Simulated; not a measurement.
# BGeH (singlet): PBE, r2SCAN, PBE0, B3LYP over a scan of the angle Ge1–B2–H3, cc-pVTZ, part 2 of 3

Gaussian basis; cc-pVTZ, all electrons in the functionals. The steps go on from the part before.

### Step 14. r2SCAN, 156.6°

in.yaml

```yaml
crystal:
  periodic: [false, false, false]
  atoms:
    - {symbol: Ge, position_ang: [0.185062, 0.000000, 1.669075]}
    - {symbol: B, position_ang: [-0.212971, 0.000000, -0.252953]}
    - {symbol: H, position_ang: [0.027909, 0.000000, -1.416122]}
basis:
  gaussian: {orbitals: cc-pVTZ}
magnetization: {spin_polarized: true, initial_magnetization: 0}
hamiltonian: {xc: {name: r2SCAN}}
output: {forces: true}
```

Run with:

```sh
> dft run in.yaml --threads 1 --pin off --events-out ev --progress --plain --max-ram 2393MiB
```

Standard output:

```text
Functional definition: r2SCAN
  name "r2SCAN"
  cite "Furness, Kaplan, Ning, Perdew & Sun, J. Phys. Chem. Lett. 11, 8208 (2020) doi:10.1021/acs.jpclett.0c02405"
  cite "Furness, Kaplan, Ning, Perdew & Sun, J. Phys. Chem. Lett. 11, 9248 (2020) doi:10.1021/acs.jpclett.0c03077"
  parent r2scan
  parameter k0 = 0.174
  parameter k1 = 0.065
  parameter a1 = 4.9479
  exchange = r2scan_x(k0 = k0, k1 = k1, a1 = a1)
  correlation = r2scan_c
629 factors; their error is unknown
mean field evaluation 1: about -57204.4991 eV, gradient 1.9e1 eV
mean field evaluation 2: about -57197.1666 eV, gradient 3.2e1 eV
mean field evaluation 4: about -57206.8547 eV, gradient 4.4e0 eV
mean field evaluation 8: about -57206.9990 eV, gradient 2.0e0 eV
mean field evaluation 16: about -57207.9153 eV, gradient 2.4e-4 eV
mean field evaluation 32: about -57207.9153 eV, gradient 3.1e-3 eV
mean field evaluation 64: about -57207.9158 eV, gradient 5.1e-8 eV
mean field evaluation 96: about -57207.0171 eV, gradient 5.3e-5 eV
mean field evaluation 128: about -57207.1604 eV, gradient 8.8e-1 eV
mean field -57207.91580522 eV, -2102.3521289237 hartree, gradient 4.7e-10 eV, S^2 1.015434; 14 other end points of the search recorded, 0 dependent functions left out
the calculation of the forces begins
reference -57207.91581708 eV, -2102.3521293595 hartree; 19, 19 occupied and 68, 68 virtual orbitals, 629 factors
Total energy: -57207.91581708 eV, -2102.3521293595 hartree
Atom 0 at     0.185062     0.000000     1.669075 Å, force    -0.255921    -0.000000    -0.208429 eV/Å
Atom 1 at    -0.212971     0.000000    -0.252953 Å, force     0.584913     0.000000     0.317413 eV/Å
Atom 2 at     0.027909     0.000000    -1.416122 Å, force    -0.328992     0.000000    -0.108985 eV/Å
Dipole moment:    -0.002773    -0.000000    -0.077950 e Å
```

Run time: 83 s. Hardware: 1 thread of Intel Xeon Platinum 8259CL at 2.50GHz, shared host.

From the report: ⟨S²⟩ of the determinant 1.015 (pure singlet: 0.00). The determinant is far from a pure spin state, so its energy mixes those of several spin states (harmless only where they are near-degenerate, as at dissociation).

### Step 15. r2SCAN, 180.0°

in.yaml

```yaml
crystal:
  periodic: [false, false, false]
  atoms:
    - {symbol: Ge, position_ang: [0.000000, 0.000000, 1.704490]}
    - {symbol: B, position_ang: [0.000000, 0.000000, -0.258320]}
    - {symbol: H, position_ang: [0.000000, 0.000000, -1.446169]}
basis:
  gaussian: {orbitals: cc-pVTZ}
magnetization: {spin_polarized: true, initial_magnetization: 0}
hamiltonian: {xc: {name: r2SCAN}}
output: {forces: true}
```

Launched as before.

Standard output:

```text
Functional definition: r2SCAN
  name "r2SCAN"
  cite "Furness, Kaplan, Ning, Perdew & Sun, J. Phys. Chem. Lett. 11, 8208 (2020) doi:10.1021/acs.jpclett.0c02405"
  cite "Furness, Kaplan, Ning, Perdew & Sun, J. Phys. Chem. Lett. 11, 9248 (2020) doi:10.1021/acs.jpclett.0c03077"
  parent r2scan
  parameter k0 = 0.174
  parameter k1 = 0.065
  parameter a1 = 4.9479
  exchange = r2scan_x(k0 = k0, k1 = k1, a1 = a1)
  correlation = r2scan_c
629 factors; their error is unknown
mean field evaluation 1: about -57204.7762 eV, gradient 1.8e1 eV
mean field evaluation 2: about -57198.1796 eV, gradient 3.1e1 eV
mean field evaluation 4: about -57206.9869 eV, gradient 3.9e0 eV
mean field evaluation 8: about -57207.6893 eV, gradient 3.4e0 eV
mean field evaluation 16: about -57208.0000 eV, gradient 2.4e-5 eV
mean field evaluation 32: about -57208.0000 eV, gradient 1.6e-4 eV
mean field evaluation 64: about -57206.0219 eV, gradient 3.5e-3 eV
mean field evaluation 96: about -57207.0923 eV, gradient 5.9e-3 eV
mean field -57208.00000049 eV, -2102.3552230427 hartree, gradient 5.1e-5 eV, S^2 1.011643; 9 other end points of the search recorded, 0 dependent functions left out
the calculation of the forces begins
reference -57208.00001233 eV, -2102.3552234781 hartree; 19, 19 occupied and 68, 68 virtual orbitals, 629 factors
Total energy: -57208.00001233 eV, -2102.3552234781 hartree
Atom 0 at     0.000000     0.000000     1.704490 Å, force    -0.000000    -0.000000    -0.273514 eV/Å
Atom 1 at     0.000000     0.000000    -0.258320 Å, force     0.000000    -0.000000     0.277264 eV/Å
Atom 2 at     0.000000     0.000000    -1.446169 Å, force    -0.000000     0.000000    -0.003750 eV/Å
Dipole moment:    -0.000000     0.000000    -0.101292 e Å
```

Wall time 30 s (1 thread of Intel Xeon Platinum 8259CL at 2.50GHz, shared host).

From the report: ⟨S²⟩ of the determinant 1.012 (pure singlet: 0.00). The determinant is far from a pure spin state, so its energy mixes those of several spin states (harmless only where they are near-degenerate, as at dissociation).

### Step 16. PBE0, 66.6°

in.yaml

```yaml
crystal:
  periodic: [false, false, false]
  atoms:
    - {symbol: Ge, position_ang: [0.217723, 0.000000, 0.158583]}
    - {symbol: B, position_ang: [-1.422808, 0.000000, -0.919045]}
    - {symbol: H, position_ang: [-0.429995, 0.000000, -1.571201]}
basis:
  gaussian: {orbitals: cc-pVTZ}
magnetization: {spin_polarized: true, initial_magnetization: 0}
hamiltonian: {xc: {name: PBE0}}
output: {orbitals: {seedname: orbitals}}
```

Same command.

Standard output (excerpt; [...] marks lines left out):

```text
Functional definition: PBE0
  name "PBE0"
  cite "Adamo & Barone, J. Chem. Phys. 110, 6158 (1999) doi:10.1063/1.478522"
  cite "Perdew, Burke & Ernzerhof, Phys. Rev. Lett. 77, 3865 (1996) doi:10.1103/PhysRevLett.77.3865"
  parent pbe
[...]
686 factors; their error is unknown
[...]
mean field -57199.28266493 eV, -2102.0348668697 hartree, gradient 7.8e-6 eV, S^2 1.020725; 5 other end points of the search recorded, 0 dependent functions left out
reference -57199.28268711 eV, -2102.0348676850 hartree; 19, 19 occupied and 68, 68 virtual orbitals, 686 factors
Total energy: -57199.28268711 eV, -2102.0348676850 hartree
```

Wall time 14 s (1 thread of Intel Xeon Platinum 8259CL at 2.50GHz, shared host); peak memory 0.28 GiB.

From the report: ⟨S²⟩ of the determinant 1.021 (pure singlet: 0.00). The determinant is far from a pure spin state, so its energy mixes those of several spin states (harmless only where they are near-degenerate, as at dissociation).

### Step 17. PBE0, 84.1°

in.yaml

```yaml
crystal:
  periodic: [false, false, false]
  atoms:
    - {symbol: Ge, position_ang: [0.193433, 0.000000, 0.193463]}
    - {symbol: B, position_ang: [-1.264073, 0.000000, -1.121186]}
    - {symbol: H, position_ang: [-0.382023, 0.000000, -1.916782]}
basis:
  gaussian: {orbitals: cc-pVTZ}
magnetization: {spin_polarized: true, initial_magnetization: 0}
hamiltonian: {xc: {name: PBE0}}
output: {forces: true, orbitals: {seedname: orbitals}}
```

The command is unchanged.

Standard output (excerpt; [...] marks lines left out):

```text
Functional definition: PBE0
  name "PBE0"
  cite "Adamo & Barone, J. Chem. Phys. 110, 6158 (1999) doi:10.1063/1.478522"
  cite "Perdew, Burke & Ernzerhof, Phys. Rev. Lett. 77, 3865 (1996) doi:10.1103/PhysRevLett.77.3865"
  parent pbe
[...]
686 factors; their error is unknown
[...]
mean field -57199.48641364 eV, -2102.0423544968 hartree, gradient 6.0e-6 eV, S^2 1.038682; 6 other end points of the search recorded, 0 dependent functions left out
[...]
reference -57199.48643565 eV, -2102.0423553056 hartree; 19, 19 occupied and 68, 68 virtual orbitals, 686 factors
Total energy: -57199.48643565 eV, -2102.0423553056 hartree
Atom 0 at     0.193433     0.000000     0.193463 Å, force    -0.371972    -0.000000     0.096450 eV/Å
Atom 1 at    -1.264073     0.000000    -1.121186 Å, force    -0.258347     0.000000     1.185866 eV/Å
Atom 2 at    -0.382023     0.000000    -1.916782 Å, force     0.630318    -0.000000    -1.282316 eV/Å
Dipole moment:     0.196819     0.000000     0.119860 e Å
```

It took 23 s on 1 thread of Intel Xeon Platinum 8259CL at 2.50GHz, shared host.

From the report: ⟨S²⟩ of the determinant 1.039 (pure singlet: 0.00). The determinant is far from a pure spin state, so its energy mixes those of several spin states (harmless only where they are near-degenerate, as at dissociation).

### Step 18. PBE0, 105.0°

in.yaml

```yaml
crystal:
  periodic: [false, false, false]
  atoms:
    - {symbol: Ge, position_ang: [0.158579, 0.000000, 0.229157]}
    - {symbol: B, position_ang: [-1.036304, 0.000000, -1.328045]}
    - {symbol: H, position_ang: [-0.313188, 0.000000, -2.270429]}
basis:
  gaussian: {orbitals: cc-pVTZ}
magnetization: {spin_polarized: true, initial_magnetization: 0}
hamiltonian: {xc: {name: PBE0}}
output: {orbitals: {seedname: orbitals}}
```

Launched as before.

Standard output (excerpt; [...] marks lines left out):

```text
Functional definition: PBE0
  name "PBE0"
  cite "Adamo & Barone, J. Chem. Phys. 110, 6158 (1999) doi:10.1063/1.478522"
  cite "Perdew, Burke & Ernzerhof, Phys. Rev. Lett. 77, 3865 (1996) doi:10.1103/PhysRevLett.77.3865"
  parent pbe
[...]
686 factors; their error is unknown
[...]
mean field -57199.76196758 eV, -2102.0524809175 hartree, gradient 3.3e-6 eV, S^2 1.044561; 5 other end points of the search recorded, 0 dependent functions left out
reference -57199.76198942 eV, -2102.0524817199 hartree; 19, 19 occupied and 68, 68 virtual orbitals, 686 factors
Total energy: -57199.76198942 eV, -2102.0524817199 hartree
```

Wall time 19 s (1 thread of Intel Xeon Platinum 8259CL at 2.50GHz, shared host).

From the report: ⟨S²⟩ of the determinant 1.045 (pure singlet: 0.00). The determinant is far from a pure spin state, so its energy mixes those of several spin states (harmless only where they are near-degenerate, as at dissociation).

### Step 19. PBE0, 120.4°

in.yaml

```yaml
crystal:
  periodic: [false, false, false]
  atoms:
    - {symbol: Ge, position_ang: [0.129459, 0.000000, 0.250650]}
    - {symbol: B, position_ang: [-0.846007, 0.000000, -1.452608]}
    - {symbol: H, position_ang: [-0.255677, 0.000000, -2.483383]}
basis:
  gaussian: {orbitals: cc-pVTZ}
magnetization: {spin_polarized: true, initial_magnetization: 0}
hamiltonian: {xc: {name: PBE0}}
output: {forces: true, orbitals: {seedname: orbitals}}
```

Same command.

Standard output (excerpt; [...] marks lines left out):

```text
Functional definition: PBE0
  name "PBE0"
  cite "Adamo & Barone, J. Chem. Phys. 110, 6158 (1999) doi:10.1063/1.478522"
  cite "Perdew, Burke & Ernzerhof, Phys. Rev. Lett. 77, 3865 (1996) doi:10.1103/PhysRevLett.77.3865"
  parent pbe
[...]
686 factors; their error is unknown
[...]
mean field -57199.99850898 eV, -2102.0611736536 hartree, gradient 7.3e-6 eV, S^2 1.033544; 5 other end points of the search recorded, 0 dependent functions left out
[...]
reference -57199.99853069 eV, -2102.0611744515 hartree; 19, 19 occupied and 68, 68 virtual orbitals, 686 factors
Total energy: -57199.99853069 eV, -2102.0611744515 hartree
Atom 0 at     0.129459     0.000000     0.250650 Å, force    -0.425588     0.000000     0.148136 eV/Å
Atom 1 at    -0.846007     0.000000    -1.452608 Å, force     0.905739     0.000000     0.486185 eV/Å
Atom 2 at    -0.255677     0.000000    -2.483383 Å, force    -0.480152    -0.000000    -0.634321 eV/Å
Dipole moment:     0.072284     0.000000     0.028141 e Å
```

It took 18 s on 1 thread of Intel Xeon Platinum 8259CL at 2.50GHz, shared host.

From the report: ⟨S²⟩ of the determinant 1.034 (pure singlet: 0.00). The determinant is far from a pure spin state, so its energy mixes those of several spin states (harmless only where they are near-degenerate, as at dissociation).

### Step 20. PBE0, 140.1°

in.yaml

```yaml
crystal:
  periodic: [false, false, false]
  atoms:
    - {symbol: Ge, position_ang: [0.088881, 0.000000, 0.271512]}
    - {symbol: B, position_ang: [-0.580830, 0.000000, -1.573511]}
    - {symbol: H, position_ang: [-0.175536, 0.000000, -2.690078]}
basis:
  gaussian: {orbitals: cc-pVTZ}
magnetization: {spin_polarized: true, initial_magnetization: 0}
hamiltonian: {xc: {name: PBE0}}
output: {forces: true, orbitals: {seedname: orbitals}}
```

Same command.

Standard output (excerpt; [...] marks lines left out):

```text
Functional definition: PBE0
  name "PBE0"
  cite "Adamo & Barone, J. Chem. Phys. 110, 6158 (1999) doi:10.1063/1.478522"
  cite "Perdew, Burke & Ernzerhof, Phys. Rev. Lett. 77, 3865 (1996) doi:10.1103/PhysRevLett.77.3865"
  parent pbe
[...]
686 factors; their error is unknown
[...]
mean field -57200.26940393 eV, -2102.0711288591 hartree, gradient 2.7e-9 eV, S^2 1.017835; 4 other end points of the search recorded, 0 dependent functions left out
[...]
reference -57200.26942645 eV, -2102.0711296869 hartree; 19, 19 occupied and 68, 68 virtual orbitals, 686 factors
Total energy: -57200.26942645 eV, -2102.0711296869 hartree
Atom 0 at     0.088881     0.000000     0.271512 Å, force    -0.398302    -0.000000    -0.085920 eV/Å
Atom 1 at    -0.580830     0.000000    -1.573511 Å, force     0.891742    -0.000000     0.397731 eV/Å
Atom 2 at    -0.175536     0.000000    -2.690078 Å, force    -0.493440     0.000000    -0.311811 eV/Å
Dipole moment:     0.024862     0.000000    -0.031802 e Å
```

It took 28 s on 1 thread of Intel Xeon Platinum 8259CL at 2.50GHz, shared host.

From the report: ⟨S²⟩ of the determinant 1.018 (pure singlet: 0.00). The determinant is far from a pure spin state, so its energy mixes those of several spin states (harmless only where they are near-degenerate, as at dissociation).

The fields below are evaluated on a grid from the run's orbitals.

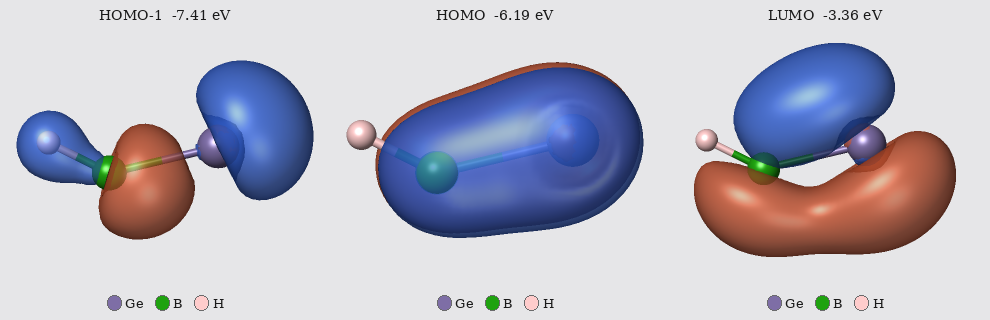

PBE0/cc-pVTZ orbitals (alpha spin) near the gap, drawn at the value that encloses 70 % of each; the two colours are the two signs.

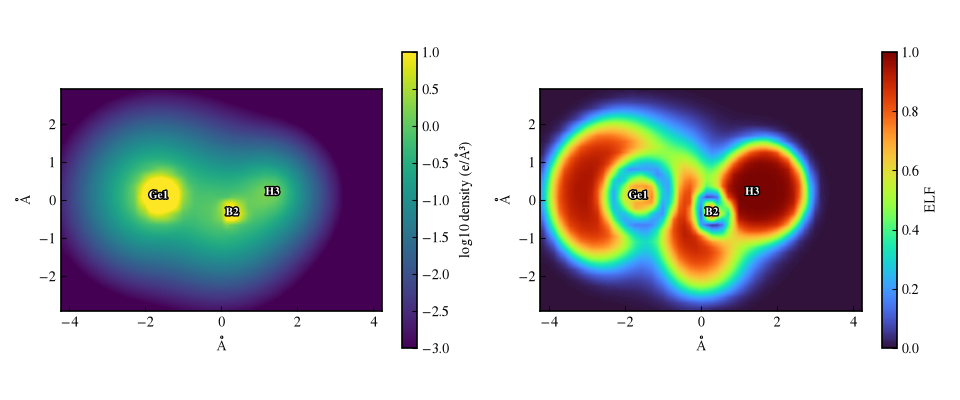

Density (left) and ELF (right) in a plane through or near 3 of the atoms.

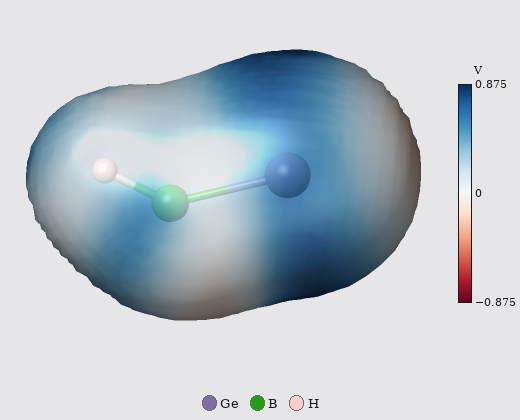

Electrostatic potential on the surface of density 0.002 e/bohr³; red is low, blue high. It runs from -0.19 to 0.87 V.

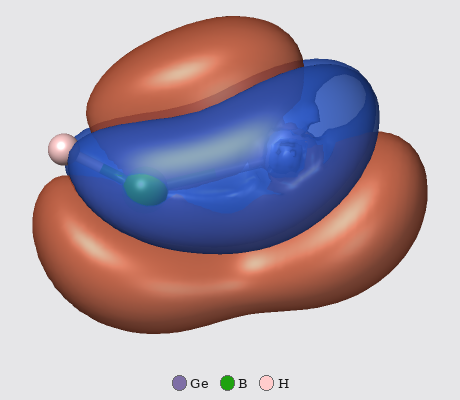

Spin density at ±0.01 e/Å³ (alpha excess blue, beta excess red).

### Step 21. PBE0, 156.6°

in.yaml

```yaml
crystal:
  periodic: [false, false, false]
  atoms:
    - {symbol: Ge, position_ang: [0.185062, 0.000000, 1.669075]}
    - {symbol: B, position_ang: [-0.212971, 0.000000, -0.252953]}
    - {symbol: H, position_ang: [0.027909, 0.000000, -1.416122]}
basis:
  gaussian: {orbitals: cc-pVTZ}
magnetization: {spin_polarized: true, initial_magnetization: 0}
hamiltonian: {xc: {name: PBE0}}
output: {forces: true, orbitals: {seedname: orbitals}}
```

Launched as before.

Standard output (excerpt; [...] marks lines left out):

```text
Functional definition: PBE0
  name "PBE0"
  cite "Adamo & Barone, J. Chem. Phys. 110, 6158 (1999) doi:10.1063/1.478522"
  cite "Perdew, Burke & Ernzerhof, Phys. Rev. Lett. 77, 3865 (1996) doi:10.1103/PhysRevLett.77.3865"
  parent pbe
[...]
686 factors; their error is unknown
[...]
mean field -57200.42865082 eV, -2102.0769810744 hartree, gradient 5.2e-11 eV, S^2 1.010210; 5 other end points of the search recorded, 0 dependent functions left out
[...]
reference -57200.42867349 eV, -2102.0769819077 hartree; 19, 19 occupied and 68, 68 virtual orbitals, 686 factors
Total energy: -57200.42867349 eV, -2102.0769819077 hartree
Atom 0 at     0.185062     0.000000     1.669075 Å, force    -0.267658    -0.000000    -0.238853 eV/Å
Atom 1 at    -0.212971     0.000000    -0.252953 Å, force     0.604100    -0.000000     0.355241 eV/Å
Atom 2 at     0.027909     0.000000    -1.416122 Å, force    -0.336442     0.000000    -0.116388 eV/Å
Dipole moment:     0.004907    -0.000000    -0.069490 e Å
```

It took 43 s on 1 thread of Intel Xeon Platinum 8259CL at 2.50GHz, shared host.

From the report: ⟨S²⟩ of the determinant 1.010 (pure singlet: 0.00). The determinant is far from a pure spin state, so its energy mixes those of several spin states (harmless only where they are near-degenerate, as at dissociation).

The fields below are evaluated on a grid from the run's orbitals.

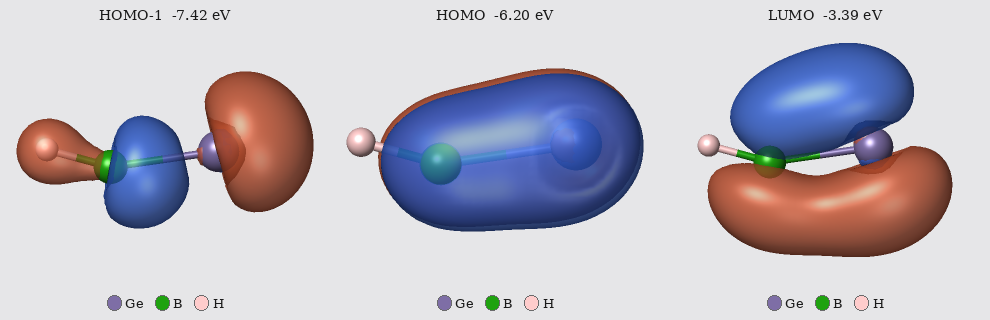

PBE0/cc-pVTZ orbitals (alpha spin) near the gap, drawn at the value that encloses 70 % of each; the two colours are the two signs.

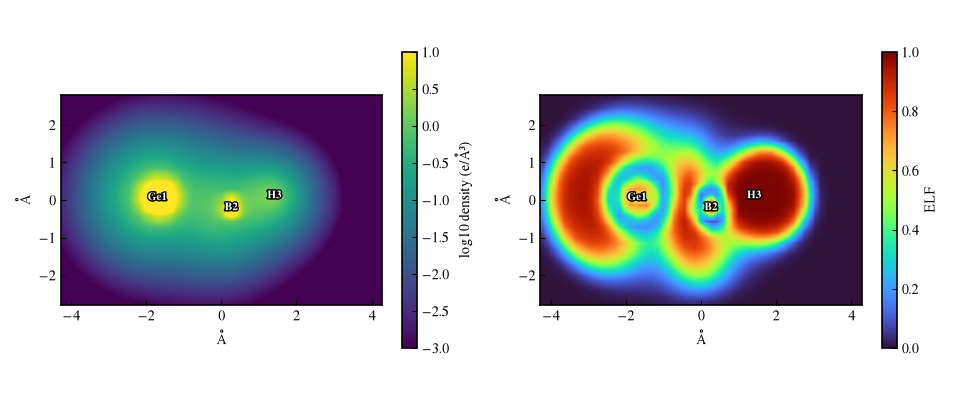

Density (left) and ELF (right) in a plane through or near 3 of the atoms.

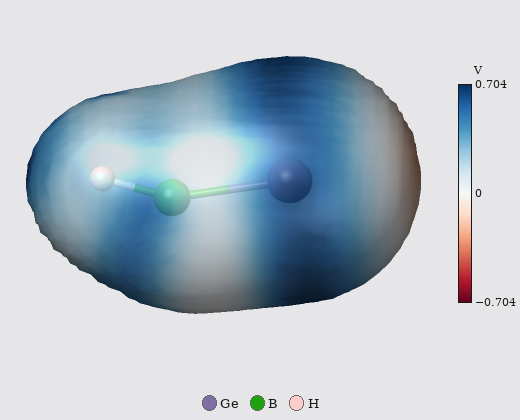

Electrostatic potential on the surface of density 0.002 e/bohr³; red is low, blue high. It runs from -0.23 to 0.70 V.

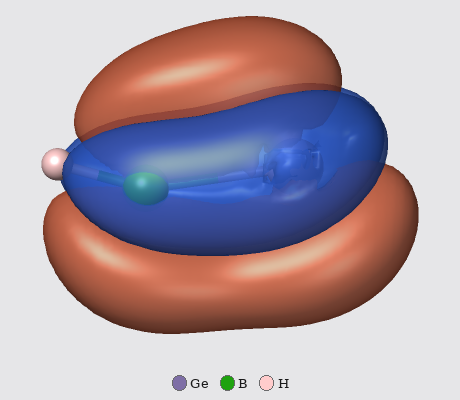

Spin density at ±0.01 e/Å³ (alpha excess blue, beta excess red).

### Step 22. PBE0, 180.0°

in.yaml

```yaml
crystal:
  periodic: [false, false, false]
  atoms:
    - {symbol: Ge, position_ang: [0.000000, 0.000000, 1.704490]}
    - {symbol: B, position_ang: [0.000000, 0.000000, -0.258320]}
    - {symbol: H, position_ang: [0.000000, 0.000000, -1.446169]}
basis:
  gaussian: {orbitals: cc-pVTZ}
magnetization: {spin_polarized: true, initial_magnetization: 0}
hamiltonian: {xc: {name: PBE0}}
output: {forces: true, orbitals: {seedname: orbitals}}
```

Same command.

Standard output (excerpt; [...] marks lines left out):

```text
Functional definition: PBE0
  name "PBE0"
  cite "Adamo & Barone, J. Chem. Phys. 110, 6158 (1999) doi:10.1063/1.478522"
  cite "Perdew, Burke & Ernzerhof, Phys. Rev. Lett. 77, 3865 (1996) doi:10.1103/PhysRevLett.77.3865"
  parent pbe
[...]
686 factors; their error is unknown
[...]
mean field -57200.51524714 eV, -2102.0801634307 hartree, gradient 4.1e-5 eV, S^2 1.006758; 3 other end points of the search recorded, 0 dependent functions left out
[...]
reference -57200.51526992 eV, -2102.0801642676 hartree; 19, 19 occupied and 68, 68 virtual orbitals, 686 factors
Total energy: -57200.51526992 eV, -2102.0801642676 hartree
Atom 0 at     0.000000     0.000000     1.704490 Å, force     0.000000    -0.000000    -0.318781 eV/Å
Atom 1 at     0.000000     0.000000    -0.258320 Å, force     0.000000    -0.000000     0.327746 eV/Å
Atom 2 at     0.000000     0.000000    -1.446169 Å, force     0.000000     0.000000    -0.008965 eV/Å
Dipole moment:    -0.000000     0.000000    -0.091367 e Å
```

It took 11 s on 1 thread of Intel Xeon Platinum 8259CL at 2.50GHz, shared host.

From the report: ⟨S²⟩ of the determinant 1.007 (pure singlet: 0.00). The determinant is far from a pure spin state, so its energy mixes those of several spin states (harmless only where they are near-degenerate, as at dissociation).

### Step 23. B3LYP, 66.6°

in.yaml

```yaml
crystal:
  periodic: [false, false, false]
  atoms:
    - {symbol: Ge, position_ang: [0.217723, 0.000000, 0.158583]}
    - {symbol: B, position_ang: [-1.422808, 0.000000, -0.919045]}
    - {symbol: H, position_ang: [-0.429995, 0.000000, -1.571201]}
basis:
  gaussian: {orbitals: cc-pVTZ}
magnetization: {spin_polarized: true, initial_magnetization: 0}
hamiltonian: {xc: {name: B3LYP}}
```

Same command.

Standard output (excerpt; [...] marks lines left out):

```text
Functional definition: B3LYP
  name "B3LYP"
  cite "Stephens, Devlin, Chabalowski & Frisch, J. Phys. Chem. 98, 11623 (1994) doi:10.1021/j100096a001"
  cite "Becke, Phys. Rev. A 38, 3098 (1988) doi:10.1103/PhysRevA.38.3098"
  cite "Lee, Yang & Parr, Phys. Rev. B 37, 785 (1988) doi:10.1103/PhysRevB.37.785"
  cite "Vosko, Wilk & Nusair, Can. J. Phys. 58, 1200 (1980) doi:10.1139/p80-159"
[...]
686 factors; their error is unknown
[...]
mean field -57208.87814195 eV, -2102.3874941464 hartree, gradient 5.5e-6 eV, S^2 1.012828; 5 other end points of the search recorded, 0 dependent functions left out
reference -57208.87832315 eV, -2102.3875008052 hartree; 19, 19 occupied and 68, 68 virtual orbitals, 686 factors
Total energy: -57208.87832315 eV, -2102.3875008052 hartree
```

Wall time 15 s (1 thread of Intel Xeon Platinum 8259CL at 2.50GHz, shared host).

From the report: ⟨S²⟩ of the determinant 1.013 (pure singlet: 0.00). The determinant is far from a pure spin state, so its energy mixes those of several spin states (harmless only where they are near-degenerate, as at dissociation).

### Step 24. B3LYP, 84.1°

in.yaml

```yaml
crystal:
  periodic: [false, false, false]
  atoms:
    - {symbol: Ge, position_ang: [0.193433, 0.000000, 0.193463]}
    - {symbol: B, position_ang: [-1.264073, 0.000000, -1.121186]}
    - {symbol: H, position_ang: [-0.382023, 0.000000, -1.916782]}
basis:
  gaussian: {orbitals: cc-pVTZ}
magnetization: {spin_polarized: true, initial_magnetization: 0}
hamiltonian: {xc: {name: B3LYP}}
```

Launched as before.

Standard output (excerpt; [...] marks lines left out):

```text
Functional definition: B3LYP
  name "B3LYP"
  cite "Stephens, Devlin, Chabalowski & Frisch, J. Phys. Chem. 98, 11623 (1994) doi:10.1021/j100096a001"
  cite "Becke, Phys. Rev. A 38, 3098 (1988) doi:10.1103/PhysRevA.38.3098"
  cite "Lee, Yang & Parr, Phys. Rev. B 37, 785 (1988) doi:10.1103/PhysRevB.37.785"
  cite "Vosko, Wilk & Nusair, Can. J. Phys. 58, 1200 (1980) doi:10.1139/p80-159"
[...]
686 factors; their error is unknown
[...]
mean field -57209.10686598 eV, -2102.3958995995 hartree, gradient 4.6e-6 eV, S^2 1.023589; 5 other end points of the search recorded, 0 dependent functions left out
reference -57209.10704615 eV, -2102.3959062204 hartree; 19, 19 occupied and 68, 68 virtual orbitals, 686 factors
Total energy: -57209.10704615 eV, -2102.3959062204 hartree
```

Wall time 18 s (1 thread of Intel Xeon Platinum 8259CL at 2.50GHz, shared host).

From the report: ⟨S²⟩ of the determinant 1.024 (pure singlet: 0.00). The determinant is far from a pure spin state, so its energy mixes those of several spin states (harmless only where they are near-degenerate, as at dissociation).

(Part 2 of 3 ends here.)
